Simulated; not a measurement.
## Run report: Li₃LaBi₂, single-point calculation

The run: single-point calculation of Li₃LaBi₂ (P-3m1, 6 atoms in the cell). Method and program: DFT PBEsol, scalar-relativistic, plane waves, PAW, no spin polarisation.

The structure derives from an entry of the Crystallography Open Database. Figures and captions count atoms from 1; the log counts them from 0 in places.

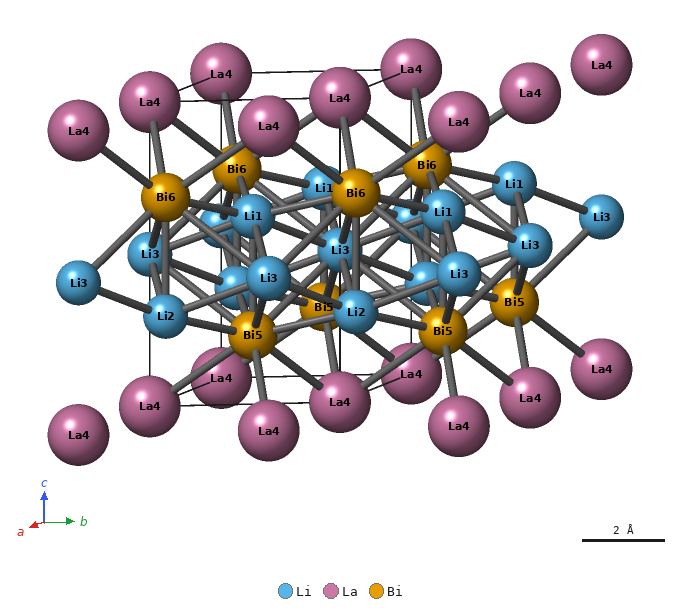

Fig. 1: The structure (ball-and-stick view of the cell of the calculation, repeated 2 × 2 × 1, seen slightly off an axis; atoms are numbered from 1 in the order of the input). An atom can appear more than once, as a periodic image.

Input:
```yaml
crystal:
  lattice:
    - [4.71661986, 0.0, 0.0]
    - [-2.35830993, 4.08471261, 0.0]
    - [0.0, 0.0, 7.56816002]
  atoms:
    - { symbol: Li, position: [0.3333333333, 0.6666666667, 0.646] }
    - { symbol: Li, position: [0.6666666667, 0.3333333333, 0.354] }
    - { symbol: Li, position: [0.0, 0.0, 0.5] }
    - { symbol: La, position: [0.0, 0.0, 0.0] }
    - { symbol: Bi, position: [0.3333333333, 0.6666666667, 0.25575] }
    - { symbol: Bi, position: [0.6666666667, 0.3333333333, 0.74425] }
basis:
  ecutwfc: 420
kpoints:
  mp_grid: { grid: [6, 6, 4] }
hamiltonian:
  xc: pbesol
scf:
  occupations: { method: gaussian, width: 0.1 }
output:
  forces: true
  stress: true
  eigenvalues: true
```

Machine: 8 threads of Intel Xeon (Granite Rapids), 64 GiB of memory available, shared host.

Command:
```bash
dft run input.yaml --threads 8 --pin off --max-ram 14336MiB --backend cpu --events-out ev --progress --plain --runs-dir out
```

Output:
```
Engine: dft, x86_64-unknown-linux-gnu
Pseudopotentials: kind: paw
Pseudopotential: Li, paw, valence charge 3, recommended cutoff 420 eV (normal), Li.paw
Pseudopotential: La, paw, valence charge 11, recommended cutoff 420 eV (normal), La.paw
Pseudopotential: Bi, paw, valence charge 15, recommended cutoff 420 eV (normal), Bi.paw
Functional definition: PBEsol
  exchange = pbesol_x
  correlation = pbesol_c
Crystal: 6 atoms, lattice volume = 145.808 Å³
Basis set: ecut = 420 eV, 2839 PW (Γ), exchange–correlation on 64×64×108 points (8 copies of the dense FFT grid, shifted against one another)
Bands: 31, of which v1, the nominal top of the filled ones, is band 25 counted from 1 (24 counted from 0)
Symmetry: 12 space group operations
Space group: P-3m1 (ITA 164), of the structure as read, at distance tolerance 5.3e-5 Å
k-points: 24 of 144
Non-local potential: Li, projectors of the file, l = 0: 3, l = 1: 2, l = 2: 1
Non-local potential: La, projectors of the file, l = 0: 3, l = 1: 2, l = 2: 2, l = 3: 3
Non-local potential: Bi, projectors of the file, l = 0: 2, l = 1: 2, l = 2: 2, l = 3: 2
PAW form: soft (Blöchl's): semilocal exchange-correlation on the pseudo side does not see the compensation charge
PAW frozen core: La, regenerated for the run's functional, and the local potential with it (the file was generated under x = pbe(κ = 0.804, μ = 0.2195149727645171), c = pbe(β = 0.06672455060314922))
PAW frozen core: Bi, regenerated for the run's functional, and the local potential with it (the file was generated under x = pbe(κ = 0.804, μ = 0.2195149727645171), c = pbe(β = 0.06672455060314922))
PAW one-centre angular grid: Li, 110 points (default); XC on 64 Gauss nodes
PAW one-centre angular grid: La, 590 points (default); XC on 64 Gauss nodes
PAW one-centre angular grid: Bi, 590 points (default); XC on 64 Gauss nodes
Initial density: superposition of atomic densities (neutral atoms: chi_scale 0, normalization atom), corrected by the library's trained network
Initial wavefunctions: pseudopotential atomic-orbital guess
Functional: x = pbesol(κ = 0.804, μ = 0.12345679012345678), c = pbesol(β = 0.046)
SCF iter   1: F=—  HF=-31258.861551 eV  |F-HF|=—  |Δ(HF+E_count)|=         —  Δρ=1.99e-3  dr2=8.46e-3  ethr=1.77e-3  ⟨swp⟩=6.5  Hψ=3400  notcnv=0
preconditioner: auto → Kerker (q_TF=auto, 2.283 Å⁻¹)  [metal: Δε(μ)=0.098 eV  Ē_g=5.421 eV  σ=0.100 eV  W_gap=0.48  n_scr=34 (ndim 8)  ℏωp=12.3 eV  f_vac=0.000  D(μ)=0.23/eV (n_scr^D=0)]
SCF iter   2: F=—  HF=-31258.859259 eV  |F-HF|=—  |Δ(HF+E_count)|=   2.29e-3  Δρ=1.11e-3  dr2=3.30e-3  ethr=1.69e-5  ⟨swp⟩=2.2  Hψ=1558  notcnv=0  defer=3
SCF iter   3: F=—  HF=-31258.858507 eV  |F-HF|=—  |Δ(HF+E_count)|=   7.51e-4  Δρ=3.51e-4  dr2=5.33e-4  ethr=6.60e-6  ⟨swp⟩=2.1  Hψ=1239  notcnv=0  defer=3
SCF iter   4: F=—  HF=-31258.858434 eV  |F-HF|=—  |Δ(HF+E_count)|=   7.31e-5  Δρ=1.04e-4  dr2=4.04e-5  ethr=1.07e-6  ⟨swp⟩=2.0  Hψ=850  notcnv=0  defer=3
SCF iter   5: F=—  HF=-31258.858415 eV  |F-HF|=—  |Δ(HF+E_count)|=   1.94e-5  Δρ=3.27e-5  dr2=3.48e-6  ethr=8.08e-8  ⟨swp⟩=2.2  Hψ=1095  notcnv=0  defer=3
SCF iter   6: F=—  HF=-31258.858414 eV  |F-HF|=—  |Δ(HF+E_count)|=   4.21e-7  Δρ=7.58e-6  dr2=1.63e-7  ethr=6.95e-9  ⟨swp⟩=2.0  Hψ=1104  notcnv=0  defer=3
SCF iter   7: F=-31258.858414 eV  HF=-31258.858414 eV  |F-HF|=4.29e-9  |Δ(HF+E_count)|=   1.12e-8  Δρ=1.86e-6  dr2=9.67e-9  ethr=2.00e-10  ⟨swp⟩=10.3  Hψ=3811  notcnv=0
SCF 1 converged in 7 iterations: F = -31258.858414 eV  dr2 = 9.67e-9
  greatest PAW one-centre occupation: 1.000 electrons in one spin orbital (limit 2), on the Li atom at site 1 (counted from 0), in its partial waves of l = 0
```

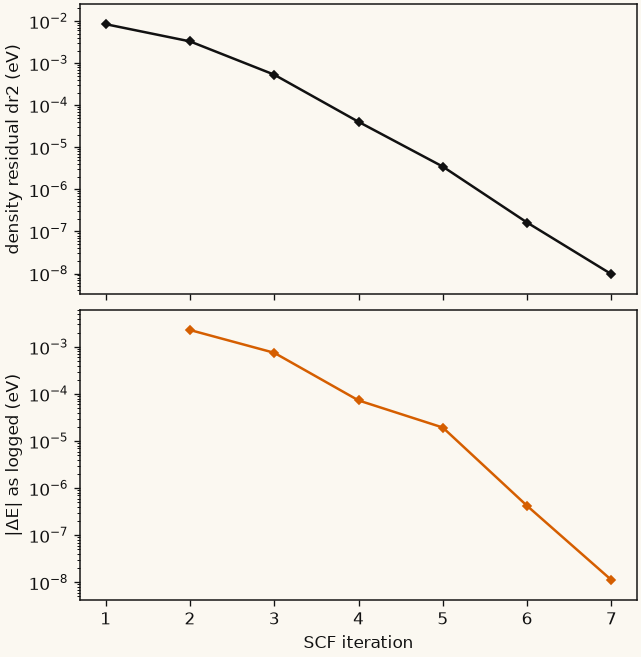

Fig. 2: Convergence of the self-consistent field: density residual dr2 and size of the energy change against the SCF iteration. The residual falls at every step.

```
SCF converged after 7 iterations
Free energy (F): -31258.858414 eV
Harris-Foulkes:  -31258.858414 eV  (|F-HF|=4.29e-9)
Internal energy: -31258.857359 eV  (E = F + TS)
E sigma→0 (E₀):  -31258.857887 eV
Entropy (-TS):   -0.001055 eV (-0.176 meV/atom)
Fermi energy:    8.192837 eV
--- Per-component energies (eV) ---
  E_band       = -536.106993
  E_kinetic    = 865.658279
  E_local      = -4011.297472  (includes V_loc(G=0)·N_el)
  E_nonlocal   = 1117.395008
  E_hartree    = 1322.425878
  E_xc         = -469.137539
  E_vxc        = -475.361197  (∫ρ·V_xc dr)
  E_paw        = -26409.279765  (= ΣΔE_a)
  E_vpaw       = -677.350446  (= ΣTr[D̂ρ^β])
  E_aug_tail   = -0.000881  (compensation charges beyond the density's cutoff)
  E_ewald      = -3674.969883
  E_core_change = 0.349014  (= ΣΔE_core)
  E_smearing   = -0.001055  (= −TS)
  E_closure    = 0.000000  (closes the sum)
  Σ components = -31258.858414   (vs F -31258.858414, Δ=0.00e0)
--- Forces (eV/Å), atoms counted from 1 ---
  atom   1  Li     0.00000000    -0.00000000    -0.01226698
  atom   2  Li     0.00000000     0.00000000     0.01226698
  atom   3  Li     0.00000000     0.00000000     0.00000000
  atom   4  La     0.00000000     0.00000000     0.00000000
  atom   5  Bi    -0.00000000     0.00000000    -0.06532330
  atom   6  Bi     0.00000000    -0.00000000     0.06532330
  max |Σ_I F_I| component: 3.47e-18 eV/Å
--- Stress (GPa, compression-positive) ---
       -0.881924       0.000000       0.000000
       -0.000000      -0.881924       0.000000
        0.000000       0.000000      -1.284989
  P = ⅓ Tr σ = -1.0163 GPa (-10.163 kbar)
--- Band table (eV; the first three rows and the last of 24) ---
  k-point 0: bands = ["-38.0988", "-37.4473", "-37.4453", "-24.8979", "-13.7513", "-13.7513", "-13.7476", "-13.7476", "-13.7253", "-13.7231", "-13.7152", "-13.7152", "-13.7129", "-13.7129", "-8.6962", "-8.5093", "-8.5093", "-2.6224", "-1.8411", "4.4318", "6.6613", "6.6613", "8.0513", "8.0513", "8.1595", "9.3425", "9.5675", "9.5675", "9.5706", "9.7131", "9.7131"]
  k-point 1: bands = ["-38.0988", "-37.4473", "-37.4453", "-24.8979", "-13.7539", "-13.7539", "-13.7449", "-13.7449", "-13.7253", "-13.7231", "-13.7157", "-13.7157", "-13.7125", "-13.7125", "-8.6968", "-8.5093", "-8.5093", "-2.5281", "-1.9682", "4.7978", "6.7413", "6.7413", "7.1430", "7.8654", "7.8654", "9.3748", "9.4413", "9.4413", "9.5058", "9.7505", "9.7505"]
  k-point 2: bands = ["-38.0988", "-37.4473", "-37.4453", "-24.8979", "-13.7555", "-13.7555", "-13.7433", "-13.7433", "-13.7252", "-13.7232", "-13.7160", "-13.7160", "-13.7122", "-13.7122", "-8.6974", "-8.5093", "-8.5093", "-2.3424", "-2.1857", "5.7100", "5.8616", "6.8469", "6.8469", "7.6679", "7.6679", "9.3134", "9.3423", "9.3423", "9.4944", "9.7642", "9.7642"]
  k-point 23: bands = ["-38.0986", "-37.4463", "-37.4463", "-24.8895", "-13.7532", "-13.7468", "-13.7468", "-13.7364", "-13.7203", "-13.7203", "-13.7125", "-13.7125", "-13.7123", "-13.7123", "-8.6526", "-8.6526", "-8.5972", "-1.9582", "-1.9582", "5.3380", "5.3380", "5.4664", "5.5065", "6.7824", "6.7824", "9.3712", "9.3712", "9.4894", "9.7354", "9.7893", "9.7893"]
```

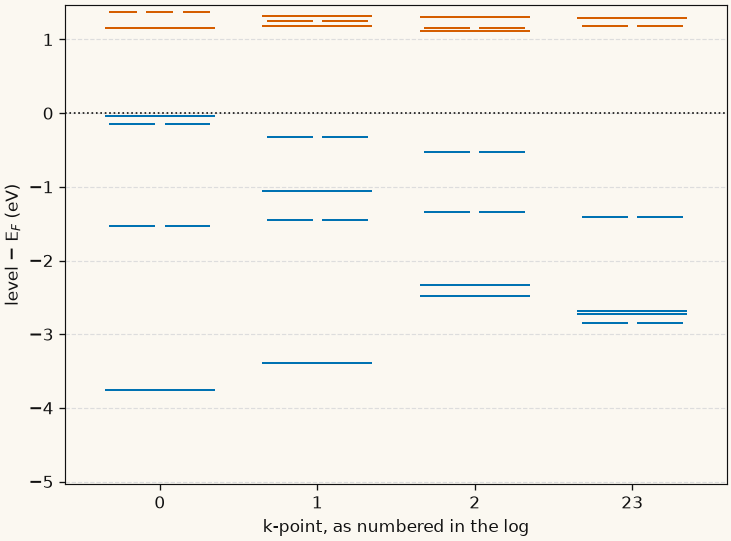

Fig. 3: Kohn–Sham levels near the Fermi level (dotted) at the few k-points that the log prints; levels within 0.02 eV of each other stand side by side. Among these points the highest filled and lowest empty levels are 1.15 eV apart; the gap on the full mesh, 0.12 eV, has an edge at a point that isn't printed.

Results in brief:

| quantity | value |
| --- | --- |
| outcome | converged |
| space group (tolerance 0.01 Å) | P-3m1 (164) |
| electrons treated | 50 |
| free energy | −31258.8584 eV |
| Fermi energy | 8.193 eV |
| gap on the k-point mesh | 0.12 eV |
| pressure | −1.02 GPa |
| largest force (length of the vector) | 0.065 eV/Å |
| wall time | 0.83 s (CPU time 4.4 s) |
| peak memory | 0.69 GiB |

Notes:

Spin–orbit coupling is left out, which matters for Bi.
